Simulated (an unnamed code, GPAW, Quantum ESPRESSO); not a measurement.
# Bands by layer and vacuum level of bilayer T-SnBr2, part 5 of 6

How far below the vacuum do the levels of bilayer T-SnBr2 lie, and where along the normal do they sit? Spin–orbit coupling is left out of the bands unless a step names it.

unnamed code, Quantum ESPRESSO 7.5 and GPAW 26.7.0; DFT, LDA, plane-wave PAW, default files, scalar-relativistic (the session's first sound run).

So far. Step 3 (Relaxing the atoms): Moves this large partly reflect the lattice, which isn't this functional's own: the parent crystal stands at -2.1 GPa. Step 4 (Layer-resolved bands, DOS and potential): The largest force component on a free atom is 0.070 eV/Å. The relaxation held a dispersion term that this run leaves out, so the two needn't agree; the term doesn't enter the levels.

### Step 8. Quantum ESPRESSO: bands

Level of this step: DFT, LDA, plane waves, ultrasoft GBRV pseudopotentials, scalar-relativistic (Quantum ESPRESSO).

The bands are solved at chosen points on the fixed potential, and their plane-wave coefficients give each state's share by layer.

bands.in

```
&control
  calculation = 'bands'
  prefix = 'pes'
  outdir = './tmp'
  pseudo_dir = './pp'
  verbosity = 'high'
/
&system
  ibrav = 0
  nat = 6
  ntyp = 2
  ecutwfc = 40.0
  ecutrho = 200.0
  occupations = 'smearing'
  nbnd = 40
  smearing = 'fd'
  degauss = 0.00147
/
&electrons
  conv_thr = 3.6e-08
  mixing_beta = 0.3
  electron_maxstep = 120
  mixing_mode = 'local-TF'
  diago_full_acc = .true.
/
ATOMIC_SPECIES
Br 79.9040 br_lda_v1.4.uspp.F.UPF
Sn 118.7100 sn_lda_v1.4.uspp.F.UPF
CELL_PARAMETERS angstrom
 4.329809838 0.000000000 0.000000000
 -2.164904919 3.749725313 0.000000000
 0.000000000 0.000000000 24.905507494
ATOMIC_POSITIONS crystal
Br 0.333333333 0.666666667 0.675628366
Sn 0.000000000 0.000000000 0.612620571
Br 0.666666667 0.333333333 0.549715015
Br 0.333333333 0.666666667 0.450284986
Sn -0.000000000 -0.000000000 0.387379429
Br 0.666666667 0.333333333 0.324371634
K_POINTS crystal
48
 0.33333333 0.33333333 0.00000000 1
 0.31666667 0.31666667 0.00000000 1
 0.30000000 0.30000000 0.00000000 1
 0.28333333 0.28333333 0.00000000 1
 0.26666667 0.26666667 0.00000000 1
 0.25000000 0.25000000 0.00000000 1
 ! [... 40 more points ...]
 0.36666667 0.26666667 0.00000000 1
 0.35000000 0.30000000 0.00000000 1
```

On the command line:

```console
$ OMP_NUM_THREADS=1 mpirun -n 4 pw.x -nk 4 -in bands.in > bands.out
```

Log:

```text
[banner, memory and clock lines left out]
Program PWSCF v.7.5 starts

          URL

     Atomic positions and unit cell read from directory:
     ./tmp/pes.save/

     Message from routine setup:
     using ibrav=0 with symmetry is DISCOURAGED, use correct ibrav instead

     G-vector sticks info

     bravais-lattice index     =            0
     lattice parameter (alat)  =       8.1822  a.u.
     unit-cell volume          =    2728.7282 (a.u.)^3
     number of atoms/cell      =            6
     number of atomic types    =            2
     number of electrons       =        56.00
     number of Kohn-Sham states=           40
     kinetic-energy cutoff     =      40.0000  Ry
     charge density cutoff     =     200.0000  Ry
     Exchange-correlation=  SLA  PZ   NOGX NOGC
                           (   1   1   0   0   0   0   0)

     celldm(1)=   8.182155  celldm(2)=   0.000000  celldm(3)=   0.000000
     celldm(4)=   0.000000  celldm(5)=   0.000000  celldm(6)=   0.000000

     crystal axes: (cart. coord. in units of alat)
               a(1) = (   1.000000   0.000000   0.000000 )
               a(2) = (  -0.500000   0.866025   0.000000 )
               a(3) = (   0.000000   0.000000   5.752102 )

     reciprocal axes: (cart. coord. in units 2 pi/alat)
               b(1) = (  1.000000  0.577350 -0.000000 )
               b(2) = (  0.000000  1.154701  0.000000 )
               b(3) = (  0.000000 -0.000000  0.173849 )

     PseudoPot. # 1 for Br read from file:
     ./pp/br_lda_v1.4.uspp.F.UPF
     Pseudo is Ultrasoft + core correction, Zval =  7.0
     Generated by new atomic code, or converted to UPF format
     Using radial grid of  879 points,  6 beta functions with:
                l(1) =   0
                l(2) =   0
                l(3) =   1
                l(4) =   1
                l(5) =   2
                l(6) =   2
     Q(r) pseudized with  8 coefficients,  rinner =    1.100   1.100   1.100
                                                       1.100   1.100

     PseudoPot. # 2 for Sn read from file:
     ./pp/sn_lda_v1.4.uspp.F.UPF
     Pseudo is Ultrasoft + core correction, Zval = 14.0
     Generated by new atomic code, or converted to UPF format
     Using radial grid of  891 points,  6 beta functions with:
                l(1) =   0
                l(2) =   0
                l(3) =   1
                l(4) =   1
                l(5) =   2
                l(6) =   2
     Q(r) pseudized with  8 coefficients,  rinner =    1.350   1.350   1.350
                                                       1.350   1.350

     atomic species   valence    mass     pseudopotential
     Br                7.00    79.90400     Br( 1.00)
     Sn               14.00   118.71000     Sn( 1.00)

     12 Sym. Ops., with inversion, found

                                    s                        frac. trans.

      isym =  1     identity

 cryst.   s( 1) = (     1          0          0      )
                  (     0          1          0      )
                  (     0          0          1      )

 cart.    s( 1) = (  1.0000000  0.0000000  0.0000000 )
                  (  0.0000000  1.0000000  0.0000000 )
                  (  0.0000000  0.0000000  1.0000000 )

      isym =  2     180 deg rotation - cart. axis [1,0,0]

 cryst.   s( 2) = (     1          0          0      )
                  (    -1         -1          0      )
                  (     0          0         -1      )

 cart.    s( 2) = (  1.0000000  0.0000000  0.0000000 )
                  (  0.0000000 -1.0000000  0.0000000 )
                  (  0.0000000  0.0000000 -1.0000000 )

      isym =  3     120 deg rotation - cryst. axis [0,0,1]

 cryst.   s( 3) = (     0          1          0      )
                  (    -1         -1          0      )
                  (     0          0          1      )

 cart.    s( 3) = ( -0.5000000 -0.8660254  0.0000000 )
                  (  0.8660254 -0.5000000  0.0000000 )
                  (  0.0000000  0.0000000  1.0000000 )

      isym =  4     120 deg rotation - cryst. axis [0,0,-1]

 cryst.   s( 4) = (    -1         -1          0      )
                  (     1          0          0      )
                  (     0          0          1      )

 cart.    s( 4) = ( -0.5000000  0.8660254  0.0000000 )
                  ( -0.8660254 -0.5000000  0.0000000 )
                  (  0.0000000  0.0000000  1.0000000 )

      isym =  5     180 deg rotation - cryst. axis [0,1,0]

 cryst.   s( 5) = (    -1         -1          0      )
[...]
cart.    s( 5) = ( -0.5000000 -0.8660254  0.0000000 )
[...]
isym =  6     180 deg rotation - cryst. axis [1,1,0]

 cryst.   s( 6) = (     0          1          0      )
[...]
cart.    s( 6) = ( -0.5000000  0.8660254  0.0000000 )
[...]
isym =  7     inversion

 cryst.   s( 7) = (    -1          0          0      )
[...]
cart.    s( 7) = ( -1.0000000  0.0000000  0.0000000 )
[...]
isym =  8     inv. 180 deg rotation - cart. axis [1,0,0]

 cryst.   s( 8) = (    -1          0          0      )
[...]
cart.    s( 8) = ( -1.0000000  0.0000000  0.0000000 )
[...]
isym =  9     inv. 120 deg rotation - cryst. axis [0,0,1]

 cryst.   s( 9) = (     0         -1          0      )
[...]
cart.    s( 9) = (  0.5000000  0.8660254  0.0000000 )
[...]
isym = 10     inv. 120 deg rotation - cryst. axis [0,0,-1]

 cryst.   s(10) = (     1          1          0      )
[...]
cart.    s(10) = (  0.5000000 -0.8660254  0.0000000 )
[...]
isym = 11     inv. 180 deg rotation - cryst. axis [0,1,0]

 cryst.   s(11) = (     1          1          0      )
                  (     0         -1          0      )
                  (     0          0          1      )

 cart.    s(11) = (  0.5000000  0.8660254  0.0000000 )
                  (  0.8660254 -0.5000000  0.0000000 )
                  (  0.0000000  0.0000000  1.0000000 )

      isym = 12     inv. 180 deg rotation - cryst. axis [1,1,0]

 cryst.   s(12) = (     0         -1          0      )
                  (    -1          0          0      )
                  (     0          0          1      )

 cart.    s(12) = (  0.5000000 -0.8660254  0.0000000 )
                  ( -0.8660254 -0.5000000  0.0000000 )
                  (  0.0000000  0.0000000  1.0000000 )

   Cartesian axes

     site n.     atom                  positions (alat units)
         1        Br     tau(   1) = (  -0.0000000   0.5773503   3.8862832  )
[...]
5        Sn     tau(   5) = (  0.0000000  0.0000000  0.3873794  )
         6        Br     tau(   6) = (  0.6666667  0.3333333  0.3243716  )

     number of k points=    48  Fermi-Dirac smearing, width (Ry)=  0.0015
                       cart. coord. in units 2pi/alat
        k(    1) = (   0.3333333   0.5773503   0.0000000), wk =   0.0416667
        k(    2) = (   0.3166667   0.5484828   0.0000000), wk =   0.0416667
        k(    3) = (   0.3000000   0.5196152   0.0000000), wk =   0.0416667
        k(    4) = (   0.2833333   0.4907477   0.0000000), wk =   0.0416667
        k(    5) = (   0.2666667   0.4618802   0.0000000), wk =   0.0416667
        k(    6) = (   0.2500000   0.4330127   0.0000000), wk =   0.0416667
        k(    7) = (   0.2333333   0.4041452   0.0000000), wk =   0.0416667
        k(    8) = (   0.2166667   0.3752777   0.0000000), wk =   0.0416667
        k(    9) = (   0.2000000   0.3464102   0.0000000), wk =   0.0416667
        k(   10) = (   0.1833333   0.3175426   0.0000000), wk =   0.0416667
        k(   11) = (   0.1666667   0.2886751   0.0000000), wk =   0.0416667
        k(   12) = (   0.1500000   0.2598076   0.0000000), wk =   0.0416667
        k(   13) = (   0.1333333   0.2309401   0.0000000), wk =   0.0416667
        k(   14) = (   0.1166667   0.2020726   0.0000000), wk =   0.0416667
        k(   15) = (   0.1000000   0.1732051   0.0000000), wk =   0.0416667
        k(   16) = (   0.0833333   0.1443376   0.0000000), wk =   0.0416667
[...]
cryst. coord.
[...]
k(   41) = (   0.4666667   0.0666667   0.0000000), wk =   0.0416667
        k(   42) = (   0.4500000   0.1000000   0.0000000), wk =   0.0416667
        k(   43) = (   0.4333333   0.1333333   0.0000000), wk =   0.0416667
        k(   44) = (   0.4166667   0.1666667   0.0000000), wk =   0.0416667
        k(   45) = (   0.4000000   0.2000000   0.0000000), wk =   0.0416667
        k(   46) = (   0.3833333   0.2333333   0.0000000), wk =   0.0416667
        k(   47) = (   0.3666667   0.2666667   0.0000000), wk =   0.0416667
        k(   48) = (   0.3500000   0.3000000   0.0000000), wk =   0.0416667

     Dense  grid:   130459 G-vectors     FFT dimensions: (  40,  40, 216)

     Smooth grid:    93489 G-vectors     FFT dimensions: (  36,  36, 192)

     The potential is recalculated from file :
     ./tmp/pes.save/charge-density

     negative rho (up, down):  7.060E-05 0.000E+00
     Starting wfcs are   34 randomized atomic wfcs +    6 random wfcs

     Band Structure Calculation
     Davidson diagonalization with overlap

     Computing kpt #:     1  of    12 on this pool

     Computing kpt #:     2  of    12 on this pool

     Computing kpt #:     3  of    12 on this pool

     Computing kpt #:     4  of    12 on this pool

     Computing kpt #:     5  of    12 on this pool

     Computing kpt #:     6  of    12 on this pool

     Computing kpt #:     7  of    12 on this pool

     Computing kpt #:     8  of    12 on this pool

     Computing kpt #:     9  of    12 on this pool

     Computing kpt #:    10  of    12 on this pool

     Computing kpt #:    11  of    12 on this pool

     Computing kpt #:    12  of    12 on this pool

     ethr =  6.43E-11,  avg # of iterations = 67.9

     End of band structure calculation

          k = 0.3333 0.5774 0.0000 ( 11700 PWs)   bands (ev):

   -22.0714 -22.0714 -22.0711 -22.0711 -22.0516 -22.0515 -22.0399 -22.0399
   -22.0399 -22.0399 -15.6025 -15.6025 -15.5139 -15.5139  -8.1988  -8.1029
    -5.3612  -5.3612  -4.8696  -4.8696  -4.8484  -4.3869  -3.5756  -3.5756
    -2.8950  -2.8950  -1.7675  -1.2499   2.3688   2.3688   2.8046   2.8705
     2.8705   3.0405   5.1989   5.9003   5.9003   6.1125   6.3713   6.3713

          k = 0.3167 0.5485 0.0000 ( 11688 PWs)   bands (ev):

   -22.0727 -22.0725 -22.0698 -22.0697 -22.0517 -22.0515 -22.0407 -22.0407
   -22.0390 -22.0390 -15.6209 -15.5910 -15.5132 -15.5123  -8.1956  -8.1026
    -5.3635  -5.3573  -4.8854  -4.8759  -4.8070  -4.3666  -3.6213  -3.5308
    -2.9107  -2.8854  -1.7638  -1.2611   2.3448   2.3698   2.7725   2.8359
     2.8846   3.0738   5.1679   5.7325   6.0192   6.0891   6.3418   6.4560

          k = 0.3000 0.5196 0.0000 ( 11664 PWs)   bands (ev):

   -22.0739 -22.0737 -22.0684 -22.0683 -22.0518 -22.0517 -22.0415 -22.0415
   -22.0382 -22.0382 -15.6454 -15.5884 -15.5104 -15.5078  -8.1850  -8.1007
    -5.3686  -5.3439  -4.8912  -4.8765  -4.7393  -4.3126  -3.6691  -3.4871
    -2.9256  -2.8850  -1.7531  -1.2912   2.2858   2.3709   2.7030   2.7527
     2.9239   3.1176   5.1126   5.5561   5.9731   6.0500   6.3919   6.4997

          k = 0.2833 0.4907 0.0000 ( 11670 PWs)   bands (ev):

   -22.0748 -22.0746 -22.0671 -22.0670 -22.0521 -22.0519 -22.0422 -22.0422
[...]
k = 0.2667 0.4619 0.0000 ( 11654 PWs)   bands (ev):

[...]
k = 0.2500 0.4330 0.0000 ( 11650 PWs)   bands (ev):

[...]
k = 0.2333 0.4041 0.0000 ( 11630 PWs)   bands (ev):

[...]
k = 0.2167 0.3753 0.0000 ( 11624 PWs)   bands (ev):

[...]
k = 0.2000 0.3464 0.0000 ( 11636 PWs)   bands (ev):

[...]
k = 0.1833 0.3175 0.0000 ( 11634 PWs)   bands (ev):

[...]
k = 0.1667 0.2887 0.0000 ( 11646 PWs)   bands (ev):

[...]
k = 0.1500 0.2598 0.0000 ( 11648 PWs)   bands (ev):

[...]
k = 0.1333 0.2309 0.0000 ( 11660 PWs)   bands (ev):

[...]
k = 0.1167 0.2021 0.0000 ( 11653 PWs)   bands (ev):

[...]
k = 0.1000 0.1732 0.0000 ( 11657 PWs)   bands (ev):

[...]
k = 0.0833 0.1443 0.0000 ( 11663 PWs)   bands (ev):

[...]
k = 0.4667 0.3464 0.0000 ( 11678 PWs)   bands (ev):

[...]
k = 0.4500 0.3753 0.0000 ( 11672 PWs)   bands (ev):

[...]
k = 0.4333 0.4041 0.0000 ( 11672 PWs)   bands (ev):

[...]
k = 0.4167 0.4330 0.0000 ( 11674 PWs)   bands (ev):

[...]
k = 0.4000 0.4619 0.0000 ( 11660 PWs)   bands (ev):

[...]
k = 0.3833 0.4907 0.0000 ( 11674 PWs)   bands (ev):

[...]
k = 0.3667 0.5196 0.0000 ( 11674 PWs)   bands (ev):

[...]
-5.4275  -5.2798  -4.9218  -4.8961  -4.7005  -4.3170  -3.6389  -3.5053
    -2.9475  -2.8744  -1.7555  -1.3028   2.2514   2.3659   2.6775   2.8055
     2.9260   3.1420   4.9726   5.8148   5.8223   6.1581   6.4802   6.5492

          k = 0.3500 0.5485 0.0000 ( 11698 PWs)   bands (ev):

   -22.0728 -22.0726 -22.0697 -22.0696 -22.0517 -22.0515 -22.0407 -22.0407
   -22.0390 -22.0390 -15.6195 -15.5915 -15.5134 -15.5124  -8.1961  -8.1031
    -5.3862  -5.3338  -4.8890  -4.8854  -4.7957  -4.3669  -3.6145  -3.5362
    -2.9154  -2.8821  -1.7641  -1.2627   2.3384   2.3708   2.7978   2.7979
     2.9010   3.0772   5.1418   5.7938   5.9775   6.0989   6.3586   6.4615

     XML data file, pseudopotentials, collected wavefunctions

```

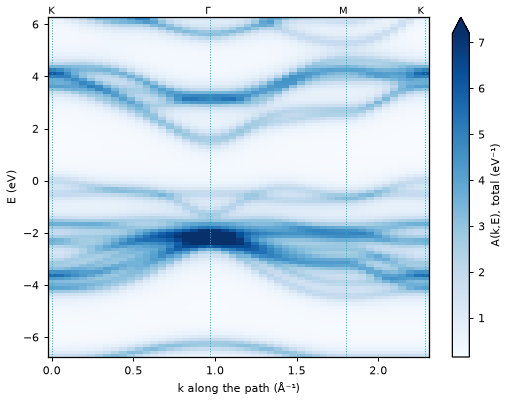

A(k,E), total over k along the path and E. Zero: valence-band maximum.

Peaks of A(k,E) at the labelled points: for each region the eleven nearest the zero at most, each over 6 % of that point's highest, and the highest may be left out; weight and spread sum the levels within three half widths or 0.3 eV, so near peaks share levels. Peaks of the spectral function, the first 40 of 77 rows:

```csv
point,weight on,E (eV),A (1/eV),weight near the peak,rms spread of levels (eV)
K,total,-4.1,4.019,5,0.244
K,total,-3.62,5.578,6,0.336
K,total,-3.18,2.754,4,0.206
K,total,-2.32,3.727,2,0
K,total,-1.64,3.619,2,0
K,total,-0.52,1.994,2,0.259
K,total,0,1.926,2,0.259
K,total,3.64,4.089,5,0.236
K,total,4.12,6.013,6,0.259
K,top,-4.08,1.059,1.506,0.232
K,top,-3.62,1.842,1.801,0.318
K,top,-2.32,1.286,0.71,0
K,top,-1.66,0.981,0.524,0
K,top,-0.52,0.639,0.619,0.258
K,top,-0.02,0.571,0.619,0.258
K,top,3.64,1.523,1.8,0.24
K,top,4.12,2.048,2.098,0.262
K,middle,-4.1,1.907,1.989,0.251
K,middle,-3.62,1.893,2.397,0.358
K,middle,-3.16,1.051,1.369,0.216
K,middle,-2.32,1.155,0.581,0
K,middle,-1.64,1.658,0.953,0
K,middle,-0.5,0.716,0.763,0.258
K,middle,0,0.784,0.763,0.258
K,middle,3.66,1.045,1.4,0.224
K,middle,4.12,1.918,1.805,0.246
Γ,total,-6.26,2.841,2,0.075
Γ,total,-2.12,10.16,10,0.224
Γ,total,-1.32,2.756,2,0.217
Γ,total,-0.5,1.992,1,0
Γ,total,1.6,2.546,2,0.118
Γ,total,3.16,4.911,4,0.114
Γ,total,5.64,3.215,2,0.042
Γ,top,-6.26,1.099,0.777,0.075
Γ,top,-2.12,3.39,2.853,0.201
Γ,top,-1.3,1.02,0.808,0.217
Γ,top,-0.5,0.553,0.263,0
Γ,top,1.52,0.795,0.618,0.118
Γ,top,3.18,1.936,1.585,0.114
Γ,top,5.64,1.149,0.729,0.042
```

Levels are drawn here with a half width of 0.2 eV, so heights of A(k,E) don't compare between steps with other widths.

(Part 5 of 6 ends here.)

[Logs are printed without paths, hosts, clocks, repeated set-up lines and the standing remarks that a program may print on its own settings, such as how far it seeks lower states.]

[Hosts, paths, dates, database ids (printed as entryN), source tags and the programs' standing remarks are cut or masked in the printed files.]

[Maps of the electrostatic potential energy from the unnamed code leave out the sawtooth potential of an applied field or a dipole correction, so their vacuum need not be flat; work functions include it.]
